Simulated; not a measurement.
Ga₂O₃: single-point calculation

System: Ga₂O₃ (R-3c, 10 atoms in the cell).
Method: DFT r2SCAN, scalar-relativistic, plane waves, PAW, no spin polarisation.

The structure derives from an entry of the Crystallography Open Database. Figures and captions count atoms from 1; the log counts them from 0 in places.

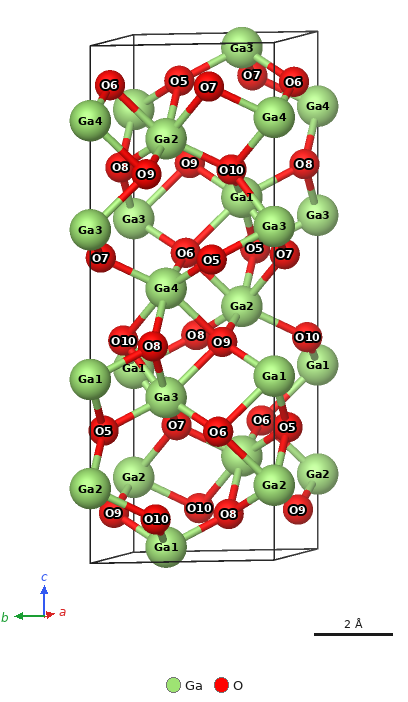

**Figure 1.** The input geometry (ball-and-stick view of the cell 3 times as large as that of the calculation, set on its symmetry axes, seen at an oblique angle; atoms are numbered from 1 in the order of the input). An atom can appear more than once, as a periodic image.

Input:
```yaml
crystal:
  lattice:
    - [2.4912496591, 1.4383236613, 4.47767]
    - [-2.4912496591, 1.4383236613, 4.47767]
    - [0.0, -2.8766473226, 4.47767]
  atoms:
    - { symbol: Ga, position: [0.3554, 0.3554, 0.3554] }
    - { symbol: Ga, position: [0.1446, 0.1446, 0.1446] }
    - { symbol: Ga, position: [0.6446, 0.6446, 0.6446] }
    - { symbol: Ga, position: [0.8554, 0.8554, 0.8554] }
    - { symbol: O, position: [0.5549, 0.9451, 0.25] }
    - { symbol: O, position: [0.25, 0.5549, 0.9451] }
    - { symbol: O, position: [0.9451, 0.25, 0.5549] }
    - { symbol: O, position: [0.4451, 0.0549, 0.75] }
    - { symbol: O, position: [0.75, 0.4451, 0.0549] }
    - { symbol: O, position: [0.0549, 0.75, 0.4451] }
basis:
  ecutwfc: 500
kpoints:
  mp_grid: { grid: [6, 6, 6] }
hamiltonian:
  xc: r2scan
scf:
  occupations: { method: gaussian, width: 0.1 }
output:
  forces: true
  stress: true
  eigenvalues: true
```

Launched with:
```bash
dft run input.yaml --threads 2 --pin off --max-ram 5120MiB --backend cpu --events-out ev --progress --plain --runs-dir out
```

Output:
```
Engine: dft, x86_64-unknown-linux-gnu
Pseudopotentials: kind: paw
Pseudopotential: Ga, paw, valence charge 13, recommended cutoff 500 eV (meta_gga), Ga.paw
Pseudopotential: O, paw, valence charge 6, recommended cutoff 500 eV (meta_gga), O.paw
Functional definition: r2SCAN
  parameter k0 = 0.174
  parameter k1 = 0.065
  parameter a1 = 4.9479
  exchange = r2scan_x(k0 = k0, k1 = k1, a1 = a1)
  correlation = r2scan_c
Crystal: 10 atoms, lattice volume = 96.267 Å³
Basis set: ecut = 500 eV, 2429 PW (Γ), exchange–correlation on 160×160×160 points (64 copies of the dense FFT grid, shifted against one another)
Bands: 54, of which v1, the nominal top of the filled ones, is band 44 counted from 1 (43 counted from 0)
Symmetry: 12 space group operations
Space group: R-3c (ITA 167), of the structure as read, at distance tolerance 4.6e-5 Å
k-points: 32 of 216
Non-local potential: Ga, projectors of the file, l = 0: 2, l = 1: 2, l = 2: 3, l = 3: 1
Non-local potential: O, projectors of the file, l = 0: 2, l = 1: 2, l = 2: 1
PAW form: soft (Blöchl's): semilocal exchange-correlation on the pseudo side does not see the compensation charge
PAW frozen core: Ga, regenerated for the run's functional (the file was generated under x = pbe(κ = 0.804, μ = 0.2195149727645171), c = pbe(β = 0.06672455060314922))
PAW frozen core: O, regenerated for the run's functional (the file was generated under x = pbe(κ = 0.804, μ = 0.2195149727645171), c = pbe(β = 0.06672455060314922))
PAW one-centre angular grid: Ga, 590 points (default); XC on 160 Gauss nodes
PAW one-centre angular grid: O, 302 points (default); XC on 160 Gauss nodes
Initial density: superposition of atomic densities (neutral atoms: chi_scale 0, normalization atom), corrected by the library's trained network
Initial wavefunctions: pseudopotential atomic-orbital guess
Functional: x = r2scan, c = r2scan; τ floored in thin density (d = 2e-4 eV/Å³)
SCF iter   1: F=—  HF=-18577.461139 eV  |F-HF|=—  |Δ(HF+E_count)|=         —  Δρ=1.46e-2  dr2=9.13e-2  dr2_τ=3.92e-1  ethr=1.77e-3  ⟨swp⟩=5.7  Hψ=6307  notcnv=0  defer=24
preconditioner: auto → Resta (q_TF=auto, 2.688 Å⁻¹)  ε∞=4.3  [insulator: Δε(μ)=3.550 eV  Ē_g=19.438 eV  σ=0.100 eV  W_gap=1.00  n_scr=26 (ndim 8)  ℏωp=35.5 eV  f_vac=0.015  D(μ)=0.00/eV (n_scr^D=0)  ε∞_Penn≈4.3]
SCF iter   2: F=—  HF=-18577.662993 eV  |F-HF|=—  |Δ(HF+E_count)|=   2.02e-1  Δρ=7.50e-3  dr2=3.05e-2  dr2_τ=1.03e-3  ethr=1.04e-4  ⟨swp⟩=2.0  Hψ=3607  notcnv=0  defer=137
SCF iter   3: F=—  HF=-18577.662594 eV  |F-HF|=—  |Δ(HF+E_count)|=   3.99e-4  Δρ=3.82e-3  dr2=4.54e-3  dr2_τ=6.68e-4  ethr=3.47e-5  ⟨swp⟩=3.0  Hψ=2967  notcnv=0  defer=73
automatic band count: iteration 3 solves 52 bands in place of 54: the levels show a gap, and the empty bands left out lie too high to hold charge; the band table lists the bands solved (type scf.n_extra_bands for more)
SCF iter   4: F=—  HF=-18577.661995 eV  |F-HF|=—  |Δ(HF+E_count)|=   5.99e-4  Δρ=6.05e-4  dr2=1.79e-4  dr2_τ=5.84e-5  ethr=5.15e-6  ⟨swp⟩=2.8  Hψ=3260  notcnv=0  defer=73
SCF iter   5: F=—  HF=-18577.662063 eV  |F-HF|=—  |Δ(HF+E_count)|=   6.74e-5  Δρ=1.43e-4  dr2=9.52e-6  dr2_τ=1.43e-6  ethr=2.03e-7  ⟨swp⟩=2.2  Hψ=2909  notcnv=0  defer=73
SCF iter   6: F=—  HF=-18577.662075 eV  |F-HF|=—  |Δ(HF+E_count)|=   1.24e-5  Δρ=1.59e-5  dr2=2.18e-7  dr2_τ=1.19e-8  ethr=1.08e-8  ⟨swp⟩=2.0  Hψ=2999  notcnv=0  defer=73
SCF iter   7: F=-18577.662075 eV  HF=-18577.662075 eV  |F-HF|=6.11e-10  |Δ(HF+E_count)|=   1.08e-7  Δρ=5.26e-6  dr2=2.54e-8  dr2_τ=7.51e-10  ethr=1.14e-10  ⟨swp⟩=9.3  Hψ=6920  notcnv=0
SCF 1 converged in 7 iterations: F = -18577.662075 eV  dr2 = 2.54e-8
  greatest PAW one-centre occupation: 0.997 electrons in one spin orbital (limit 2), on the Ga atom at site 3 (counted from 0), in its partial waves of l = 2
SCF converged after 7 iterations
Free energy (F): -18577.662075 eV
Harris-Foulkes:  -18577.662075 eV  (|F-HF|=6.11e-10)
Internal energy: -18577.662075 eV  (E = F + TS)
E sigma→0 (E₀):  -18577.662075 eV
Fermi energy:    10.609705 eV
--- Per-component energies (eV) ---
  E_band       = -46.181500
  E_kinetic    = 1528.631151
  E_local      = -8518.524188  (includes V_loc(G=0)·N_el)
  E_nonlocal   = 2032.967893
  E_hartree    = 3862.448624
  E_xc         = -684.811196
  E_vxc        = -863.795585  (∫ρ·V_xc dr)
  E_paw        = -9022.259252  (= ΣΔE_a)
  E_vpaw       = -2001.510603  (= ΣTr[D̂ρ^β])
  E_aug_tail   = 0.005810  (compensation charges beyond the density's cutoff)
  E_vtau       = 51.144345  (kinetic-family band-sum trace: ∫τ·v_τ [+ j·A + Jᵃ·Aᵃ] dr)
  E_ewald      = -7773.316991
  E_core_change = -2.803925  (= ΣΔE_core)
  E_smearing   = -0.000000  (= −TS)
  E_closure    = 0.000000  (closes the sum)
  Σ components = -18577.662075   (vs F -18577.662075, Δ=0.00e0)
--- Forces (eV/Å), atoms counted from 1 ---
  atom   1  Ga    -0.00000000     0.00000000    -0.02603928
  atom   2  Ga    -0.00000000    -0.00000000     0.02603928
  atom   3  Ga     0.00000000    -0.00000000     0.02603928
  atom   4  Ga     0.00000000     0.00000000    -0.02603928
  atom   5  O     -0.11811941    -0.00000000    -0.00000000
  atom   6  O      0.05905970    -0.10229441     0.00000000
  atom   7  O      0.05905970     0.10229441     0.00000000
  atom   8  O      0.11811941    -0.00000000     0.00000000
  atom   9  O     -0.05905970     0.10229441     0.00000000
  atom  10  O     -0.05905970    -0.10229441     0.00000000
  max |Σ_I F_I| component: 1.39e-17 eV/Å
--- Stress (GPa, compression-positive) ---
        0.338874       0.000000       0.000000
        0.000000       0.338874       0.000000
        0.000000       0.000000       0.364737
  P = ⅓ Tr σ = 0.3475 GPa (3.475 kbar)
--- Band table (eV; the first three rows and the last of 32) ---
  k-point 0: bands = ["-11.1009", "-9.1417", "-9.1417", "-9.1196", "-9.0992", "-9.0992", "-4.2072", "-4.2072", "-4.1219", "-4.1219", "-4.0128", "-3.9901", "-3.9404", "-3.9404", "-3.9060", "-3.9060", "-3.8511", "-3.8511", "-3.7964", "-3.7760", "-3.7720", "-3.7720", "-3.5653", "-3.5653", "-2.9860", "-2.9860", "1.6180", "2.3421", "3.5049", "3.5049", "4.5533", "4.8924", "5.1818", "5.1818", "5.4511", "7.8034", "7.8034", "8.2734", "8.2734", "8.5052", "8.5052", "8.5356", "8.5653", "8.5653", "12.3914", "16.3689", "16.5600", "18.6784", "19.9477", "19.9477", "20.0050", "20.6293"]
  k-point 1: bands = ["-10.9770", "-9.2739", "-9.1543", "-9.1532", "-9.1054", "-9.0883", "-4.1906", "-4.1870", "-4.1117", "-4.1062", "-4.0154", "-3.9939", "-3.9357", "-3.9341", "-3.9168", "-3.9143", "-3.8626", "-3.8573", "-3.7909", "-3.7788", "-3.7705", "-3.7427", "-3.5936", "-3.5620", "-3.0979", "-3.0223", "1.7800", "2.2763", "3.1398", "4.0331", "4.2032", "4.9870", "5.4744", "5.8291", "6.0735", "7.0746", "7.6835", "7.8106", "8.0528", "8.2544", "8.2970", "8.4040", "8.6345", "8.7509", "13.2061", "16.2640", "16.9217", "18.3005", "18.9835", "19.6392", "20.6434", "20.7206"]
  k-point 2: bands = ["-10.6308", "-9.6409", "-9.1893", "-9.1840", "-9.1104", "-9.0993", "-4.1511", "-4.1378", "-4.0865", "-4.0768", "-4.0230", "-4.0018", "-3.9579", "-3.9517", "-3.9165", "-3.9158", "-3.8764", "-3.8637", "-3.8149", "-3.7820", "-3.7685", "-3.6801", "-3.5951", "-3.5404", "-3.3020", "-3.1497", "2.0848", "2.5798", "2.6328", "4.0959", "4.7804", "5.5000", "5.5980", "6.2738", "6.6424", "6.8145", "7.1407", "7.1563", "7.8301", "7.8515", "8.0963", "8.1873", "8.6230", "8.7647", "14.7180", "16.1387", "16.8318", "17.4746", "18.9618", "19.2385", "20.5726", "21.2092"]
  k-point 31: bands = ["-10.2275", "-10.2275", "-9.1232", "-9.1232", "-9.1232", "-9.1232", "-4.1208", "-4.1208", "-4.1208", "-4.1208", "-4.0767", "-4.0767", "-3.9533", "-3.9533", "-3.9533", "-3.9533", "-3.7891", "-3.7891", "-3.7891", "-3.7891", "-3.7185", "-3.7185", "-3.3689", "-3.3689", "-3.3689", "-3.3689", "2.6188", "2.6188", "4.4525", "4.4525", "4.8671", "4.8671", "4.8671", "4.8671", "6.3025", "6.3025", "7.3288", "7.3288", "7.3288", "7.3288", "8.5183", "8.5183", "8.5183", "8.5183", "15.4884", "15.4884", "17.5670", "17.5670", "19.2133", "19.2133", "21.4016", "21.4016"]
```

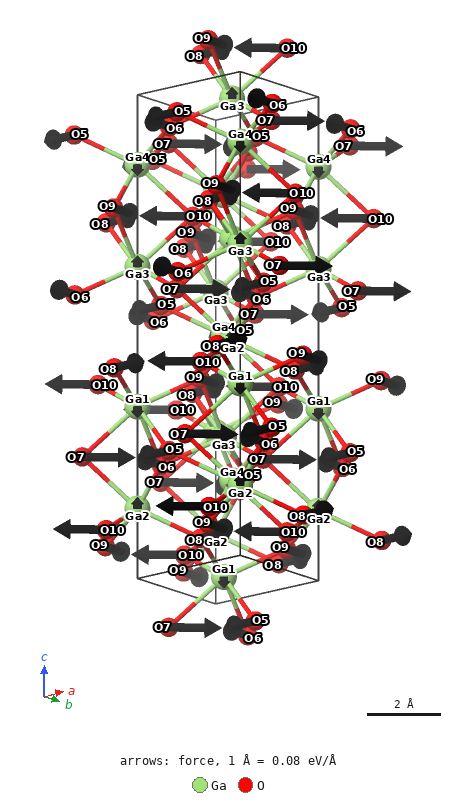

**Figure 2.** Forces on the atoms as black arrows (ball-and-stick view of the cell 3 times as large as that of the calculation, set on its symmetry axes, seen at an oblique angle; bonded neighbours outside the cell are drawn too; atoms are numbered from 1 in the order of the input). The largest act on all 6 O atoms (0.12 eV/Å). The geometry is not a stationary point of this energy.

Key numbers:

```tsv
quantity	value
outcome	converged
space group (tolerance 0.01 Å)	R-3c (167)
electrons treated	88
free energy	−18577.6621 eV
Fermi energy	10.610 eV
gap on the k-point mesh	3.57 eV
pressure	0.35 GPa
largest force (length of the vector)	0.118 eV/Å
hardware	2 threads of AMD EPYC (Zen 5), 32 GiB of memory available, shared host
wall time	4.1 s (CPU time 8 s)
peak memory	0.79 GiB
```
